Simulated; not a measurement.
# BH3+ (doublet): correlated methods under varied settings at scale of all distances = 1.279

Aim: run BH3+ (doublet) at one geometry under a spread of methods and options, and see what each costs and gives.

Program: an electronic-structure code, Gaussian basis. Level of theory: the settings change from run to run. These are calculated values, not measurements.

16 further runs of the same task are left out: 12 that didn't finish, 4 set aside as unsound or not needed.

**1. The geometry**

The geometry derives from a PBE0/def2-TZVP stationary point (not a proven minimum). All distances are scaled together.

4 atoms, charge 1, spin multiplicity 2.

Atoms are counted from 1 here; the program's logs count them from 0.

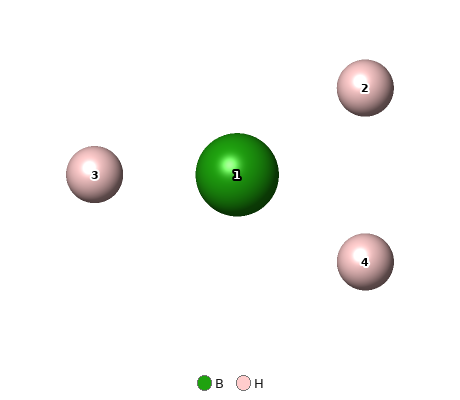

The geometry (boron green, hydrogen pink); atoms are numbered from 1 in the order of the file.

**2. BCCD on UHF/aug-cc-pVDZ**

in.yaml reads:

```yaml
crystal:
  periodic: [false, false, false]
  atoms:
    - {symbol: B, position_ang: [0.000000, 0.000000, 0.087151]}
    - {symbol: H, position_ang: [0.000000, 0.918046, -1.261869]}
    - {symbol: H, position_ang: [0.000000, 0.000000, 1.588971]}
    - {symbol: H, position_ang: [0.000000, -0.918046, -1.261869]}
basis:
  gaussian: {orbitals: aug-cc-pVDZ}
total_charge: 1
magnetization: {spin_polarized: true, initial_magnetization: 1}
correlation: {method: bccd, electrons: all}
accuracy: high
```

Launch:

```bash
$ dft run in.yaml --threads 1 --pin off --events-out ev --progress --plain --max-ram 2393MiB
```

The program printed:

```text
Functional definition: HF
  name "HF"
  cite "Fock, Z. Phys. 61, 126 (1930) doi:10.1007/BF01340294"
  parent pbe
  exchange = exact_x
  correlation = 0
970 factors; integrals over basis functions are off by at most 3.0e-9 eV
mean field evaluation 1: about -704.0724 eV, gradient 6.4e0 eV
mean field evaluation 2: about -704.0722 eV, gradient 6.4e0 eV
mean field evaluation 4: about -704.6935 eV, gradient 9.2e-1 eV
mean field evaluation 8: about -704.7368 eV, gradient 4.2e-4 eV
mean field evaluation 16: about -704.6937 eV, gradient 9.2e-1 eV
mean field -704.73680846 eV, -25.8986000232 hartree, gradient 1.4e-8 eV, S^2 0.810462; 0 other end points of the search recorded, 0 dependent functions left out
reference -704.73680846 eV, -25.8986000232 hartree; 4, 3 occupied and 46, 47 virtual orbitals, 970 factors
second order -2.00005654 eV of doubles, -0.00000000 eV of singles
cycle   1  -2.46947285 eV  change   -4.7e-1 eV  update   6.3e-2
cycle   2  -2.72712993 eV  change   -2.6e-1 eV  update   3.4e-2
cycle   3  -2.75380804 eV  change   -2.7e-2 eV  update   1.5e-2
cycle   4  -2.75901079 eV  change   -5.2e-3 eV  update   5.9e-3
cycle   5  -2.75664383 eV  change    2.4e-3 eV  update   2.0e-3
cycle   6  -2.75617777 eV  change    4.7e-4 eV  update   7.9e-4
cycle   7  -2.75697859 eV  change   -8.0e-4 eV  update   3.4e-4
cycle   8  -2.75672379 eV  change    2.5e-4 eV  update   1.3e-4
cycle   9  -2.75681898 eV  change   -9.5e-5 eV  update   4.8e-5
cycle  10  -2.75684719 eV  change   -2.8e-5 eV  update   1.7e-5
cycle  11  -2.75684592 eV  change    1.3e-6 eV  update   6.4e-6
cycle  12  -2.75684324 eV  change    2.7e-6 eV  update   2.6e-6
cycle  13  -2.75684354 eV  change   -3.0e-7 eV  update   9.6e-7
cycle  14  -2.75684431 eV  change   -7.7e-7 eV  update   3.6e-7
cycle  15  -2.75684445 eV  change   -1.4e-7 eV  update   1.2e-7
cycle  16  -2.75684445 eV  change    3.0e-9 eV  update   4.8e-8
cycle  17  -2.75684443 eV  change    2.0e-8 eV  update   2.4e-8
cycle  18  -2.75684422 eV  change    2.0e-7 eV  update   8.5e-8
cycle  19  -2.75684411 eV  change    1.2e-7 eV  update   3.4e-8
cycle  20  -2.75684408 eV  change    2.4e-8 eV  update   1.1e-8
cycle  21  -2.75684408 eV  change    1.8e-9 eV  update   4.0e-9
cycle  22  -2.75684408 eV  change  -2.0e-10 eV  update   1.6e-9
cycle  23  -2.75684408 eV  change   1.1e-11 eV  update  5.7e-10
Total energy: -707.49365254 eV, -25.9999121745 hartree
```

Run time: 2.7 s. Hardware: 1 thread of Arm Neoverse V1, shared host; peak memory 0.27 GiB.

From the report: ⟨S²⟩ of the determinant 0.810 (pure doublet: 0.75); correlation -2.7568 eV; largest double amplitude 0.06.

**3. MP2 on ROHF/def2-mTZVP**

in.yaml: that of step 2 with these lines changed.

```diff
@@ -8,6 +8,7 @@
 basis:
-  gaussian: {orbitals: aug-cc-pVDZ}
+  gaussian: {orbitals: def2-mTZVP}
 total_charge: 1
-magnetization: {spin_polarized: true, initial_magnetization: 1}
-correlation: {method: bccd, electrons: all}
-accuracy: high
+magnetization: {spin_polarized: false, initial_magnetization: 1}
+hamiltonian: {pseudopotentials: {relativity: scalar}}
+correlation: {method: mp2, electrons: outside_noble_gas}
+scf: {lower_state_search: off}
```

The command is unchanged.

The program printed:

```text
Functional definition: HF
  name "HF"
  cite "Fock, Z. Phys. 61, 126 (1930) doi:10.1007/BF01340294"
  parent pbe
  exchange = exact_x
  correlation = 0
these checks for a lower state are left out or cut short: stability, starts, cluster_reference, orbital_swaps, neighbouring_geometries, increment
284 factors; integrals over basis functions are off by at most 8.2e-4 eV
mean field evaluation 1: about -703.9844 eV, gradient 7.5e0 eV
mean field evaluation 2: about -703.9840 eV, gradient 7.5e0 eV
mean field evaluation 4: about -704.4527 eV, gradient 4.1e-1 eV
mean field evaluation 8: about -704.4543 eV, gradient 2.7e-4 eV
mean field -704.45426552 eV, -25.8882167616 hartree, gradient 2.7e-6 eV, S^2 0.750000; 0 other end points of the search recorded, 0 dependent functions left out
1 core orbitals not correlated: weight in the atoms' cores, before any rotation towards them, 1.000 or more for the frozen orbitals, at most 0.000 for the correlated occupied ones
reference -704.45426552 eV, -25.8882167616 hartree; 3, 2 occupied and 24, 25 virtual orbitals, 284 factors
second order -1.77381455 eV of doubles, -0.07231716 eV of singles
Total energy: -706.30039723 eV, -25.9560608505 hartree
Relativity: scalar
Checks for a lower state left out: stability, starts, cluster_reference, orbital_swaps, neighbouring_geometries, increment
```

It took 0.12 s on 1 thread of Arm Neoverse V1, shared host.

**4. CCSDT(Q) on ROHF/def2-SVP**

in.yaml reads:

```yaml
crystal:
  periodic: [false, false, false]
  atoms:
    - {symbol: B, position_ang: [0.000000, 0.000000, 0.087151]}
    - {symbol: H, position_ang: [0.000000, 0.918046, -1.261869]}
    - {symbol: H, position_ang: [0.000000, 0.000000, 1.588971]}
    - {symbol: H, position_ang: [0.000000, -0.918046, -1.261869]}
basis:
  gaussian: {orbitals: def2-SVP, fitting: {mean_field: def2-universal-jkfit}}
total_charge: 1
magnetization: {spin_polarized: false, initial_magnetization: 1}
correlation: {method: ccsdt_q, electrons: all}
output: {forces: true}
```

The command is unchanged.

The program printed:

```text
Functional definition: HF
  name "HF"
  cite "Fock, Z. Phys. 61, 126 (1930) doi:10.1007/BF01340294"
  parent pbe
  exchange = exact_x
  correlation = 0
129 factors; integrals over basis functions are off by at most 4.8e-1 eV
mean field evaluation 1: about -703.3871 eV, gradient 7.3e0 eV
mean field evaluation 2: about -703.7597 eV, gradient 2.2e0 eV
mean field evaluation 4: about -703.8021 eV, gradient 6.1e-2 eV
mean field evaluation 8: about -703.7598 eV, gradient 2.2e0 eV
mean field evaluation 16: about -700.1136 eV, gradient 3.1e-1 eV
mean field -703.80219622 eV, -25.8642536568 hartree, gradient 1.1e-6 eV, S^2 0.750000; 0 other end points of the search recorded, 0 dependent functions left out
reference -703.80219622 eV, -25.8642536568 hartree; 4, 3 occupied and 25, 26 virtual orbitals, 129 factors
second order -2.09678940 eV of doubles, -0.08033849 eV of singles
cycle   1  -2.62706851 eV  change   -4.5e-1 eV  update   6.2e-2
cycle   2  -2.92402802 eV  change   -3.0e-1 eV  update   3.0e-2
cycle   3  -2.94130674 eV  change   -1.7e-2 eV  update   9.7e-3
cycle   4  -2.95256006 eV  change   -1.1e-2 eV  update   4.8e-3
cycle   5  -2.95386899 eV  change   -1.3e-3 eV  update   2.1e-3
cycle   6  -2.95352342 eV  change    3.5e-4 eV  update   9.3e-4
cycle   7  -2.95419098 eV  change   -6.7e-4 eV  update   4.8e-4
cycle   8  -2.95427134 eV  change   -8.0e-5 eV  update   1.9e-4
cycle   9  -2.95419645 eV  change    7.5e-5 eV  update   5.9e-5
cycle  10  -2.95421668 eV  change   -2.0e-5 eV  update   2.1e-5
cycle  11  -2.95422632 eV  change   -9.6e-6 eV  update   8.5e-6
cycle  12  -2.95422657 eV  change   -2.5e-7 eV  update   3.1e-6
cycle  13  -2.95422364 eV  change    2.9e-6 eV  update   1.2e-6
cycle  14  -2.95422284 eV  change    8.1e-7 eV  update   4.4e-7
perturbative correction -0.00157107 eV, -0.0000577358 hartree
the calculation of the forces begins
Total energy: -706.75799013 eV, -25.9728770794 hartree
Atom 0 at     0.000000     0.000000     0.087151 Å, force     0.000000     0.000000    -0.666103 eV/Å
Atom 1 at     0.000000     0.918046    -1.261869 Å, force    -0.000000    -1.361729     2.329518 eV/Å
Atom 2 at     0.000000     0.000000     1.588971 Å, force    -0.000000    -0.000000    -3.992933 eV/Å
Atom 3 at     0.000000    -0.918046    -1.261869 Å, force     0.000000     1.361729     2.329518 eV/Å
Dipole moment:    -0.000000     0.000000    -0.157819 e Å
```

It took 26 s on 1 thread of Arm Neoverse V1, shared host; peak memory 0.42 GiB.

From the report: correlation -2.9558 eV; T1 0.022; largest double amplitude 0.08.

**5. CCSDT(Q)/B/def2-SVPD**

in.yaml reads:

```yaml
crystal:
  periodic: [false, false, false]
  atoms:
    - {symbol: B, position_ang: [0.000000, 0.000000, 0.087151]}
    - {symbol: H, position_ang: [0.000000, 0.918046, -1.261869]}
    - {symbol: H, position_ang: [0.000000, 0.000000, 1.588971]}
    - {symbol: H, position_ang: [0.000000, -0.918046, -1.261869]}
basis:
  gaussian: {orbitals: def2-SVPD}
total_charge: 1
magnetization: {spin_polarized: true, initial_magnetization: 1}
hamiltonian: {xc: {name: B3LYP}}
correlation: {method: ccsdt_q_b, electrons: outside_noble_gas}
accuracy: high
output: {forces: true}
```

The command is unchanged.

The program printed:

```text
Functional definition: B3LYP
  name "B3LYP"
  cite "Stephens, Devlin, Chabalowski & Frisch, J. Phys. Chem. 98, 11623 (1994) doi:10.1021/j100096a001"
  cite "Becke, Phys. Rev. A 38, 3098 (1988) doi:10.1103/PhysRevA.38.3098"
  cite "Lee, Yang & Parr, Phys. Rev. B 37, 785 (1988) doi:10.1103/PhysRevB.37.785"
  cite "Vosko, Wilk & Nusair, Can. J. Phys. 58, 1200 (1980) doi:10.1139/p80-159"
  parameter a0 = 0.2
  parameter ax = 0.72
  parameter ac = 0.81
  exchange = (1 - a0 - ax)*slater_x + ax*b88_x + a0*exact_x
  correlation = (1 - ac)*vwn_rpa_c + ac*lyp_c
882 factors; integrals over basis functions are off by at most 3.1e-9 eV
mean field evaluation 1: about -709.0160 eV, gradient 7.7e0 eV
mean field evaluation 2: about -709.0155 eV, gradient 7.7e0 eV
mean field evaluation 4: about -709.5847 eV, gradient 5.2e-1 eV
mean field evaluation 8: about -709.5904 eV, gradient 1.9e-2 eV
mean field evaluation 16: about -709.5904 eV, gradient 1.6e-7 eV
mean field -709.59038606 eV, -26.0769657100 hartree, gradient 1.3e-8 eV, S^2 0.762169; 0 other end points of the search recorded, 0 dependent functions left out
1 core orbitals not correlated: weight in the atoms' cores, before any rotation towards them, 1.000 or more for the frozen orbitals, at most 0.000 for the correlated occupied ones
reference -703.88076236 eV, -25.8671409091 hartree; 3, 2 occupied and 40, 41 virtual orbitals, 882 factors
second order -2.15053918 eV of doubles, -0.12759396 eV of singles
cycle   1  -2.68172632 eV  change   -4.0e-1 eV  update   5.8e-2
cycle   2  -2.95287356 eV  change   -2.7e-1 eV  update   2.8e-2
cycle   3  -2.96673575 eV  change   -1.4e-2 eV  update   9.9e-3
cycle   4  -2.98028689 eV  change   -1.4e-2 eV  update   5.8e-3
cycle   5  -2.98359993 eV  change   -3.3e-3 eV  update   2.6e-3
cycle   6  -2.98304615 eV  change    5.5e-4 eV  update   1.2e-3
cycle   7  -2.98344085 eV  change   -3.9e-4 eV  update   5.5e-4
cycle   8  -2.98354086 eV  change   -1.0e-4 eV  update   2.1e-4
cycle   9  -2.98346966 eV  change    7.1e-5 eV  update   8.0e-5
cycle  10  -2.98347042 eV  change   -7.6e-7 eV  update   2.7e-5
cycle  11  -2.98347668 eV  change   -6.3e-6 eV  update   1.1e-5
cycle  12  -2.98348055 eV  change   -3.9e-6 eV  update   4.7e-6
cycle  13  -2.98348007 eV  change    4.8e-7 eV  update   2.2e-6
cycle  14  -2.98347839 eV  change    1.7e-6 eV  update   9.0e-7
cycle  15  -2.98347803 eV  change    3.6e-7 eV  update   3.9e-7
cycle  16  -2.98347810 eV  change   -7.0e-8 eV  update   1.8e-7
cycle  17  -2.98347815 eV  change   -5.0e-8 eV  update   9.4e-8
cycle  18  -2.98347810 eV  change    4.3e-8 eV  update   5.6e-8
cycle  19  -2.98347805 eV  change    5.7e-8 eV  update   3.6e-8
cycle  20  -2.98347804 eV  change    6.0e-9 eV  update   2.2e-8
cycle  21  -2.98347803 eV  change    1.1e-8 eV  update   2.3e-8
cycle  22  -2.98347802 eV  change    1.2e-8 eV  update   1.1e-8
cycle  23  -2.98347801 eV  change    6.3e-9 eV  update   5.0e-9
cycle  24  -2.98347801 eV  change    1.2e-9 eV  update   1.9e-9
cycle  25  -2.98347801 eV  change  -4.4e-11 eV  update  7.1e-10
cycle  26  -2.98347801 eV  change   1.5e-10 eV  update  3.1e-10
perturbative correction -0.00172849 eV, -0.0000635209 hartree
the calculation of the forces begins
Total energy: -706.86596886 eV, -25.9768452247 hartree
Atom 0 at     0.000000     0.000000     0.087151 Å, force    -0.000000    -0.000000    -0.586992 eV/Å
Atom 1 at     0.000000     0.918046    -1.261869 Å, force     0.000000    -1.347110     2.258972 eV/Å
Atom 2 at     0.000000     0.000000     1.588971 Å, force     0.000000     0.000000    -3.930952 eV/Å
Atom 3 at     0.000000    -0.918046    -1.261869 Å, force    -0.000000     1.347110     2.258972 eV/Å
Dipole moment:     0.000000    -0.000000    -0.161002 e Å
```

Wall time 1.7 min (1 thread of Arm Neoverse V1, shared host); peak memory 1.9 GiB.

From the report: ⟨S²⟩ of the determinant 0.762 (pure doublet: 0.75); correlation -2.9852 eV; T1 0.015; largest double amplitude 0.07. The orbitals are Kohn-Sham ones, so correlation energy and T1 don't compare with those on Hartree-Fock orbitals.

**6. The runs in one table**

| level | correlated | functions | energy (eV) | time |
| --- | --- | --- | --- | --- |
| BCCD on UHF/aug-cc-pVDZ | all | 50 | -707.4937 | 2.7 s |
| MP2 on ROHF/def2-mTZVP (relativity set) | outside noble gas | 28 | -706.3004 | 0.12 s |
| CCSDT(Q) on ROHF/def2-SVP | all | 29 | -706.7580 | 26 s |
| CCSDT(Q)/B/def2-SVPD (on B3LYP orbitals) | outside noble gas | 44 | -706.8660 | 1.7 min |

**7. Results**

| quantity | value |
| --- | --- |
| runs | 4 |
| quickest | MP2 on ROHF/def2-mTZVP (relativity set), 0.12 s |
| slowest | CCSDT(Q)/B/def2-SVPD (on B3LYP orbitals), 1.7 min |

**Reading.** Total energies in different bases, with other cores or another treatment of relativity can't be set against each other. CCSDT(Q)/B/def2-SVPD (on B3LYP orbitals) took 871 times as long as MP2 on ROHF/def2-mTZVP (relativity set); the jobs differ in more than the method.
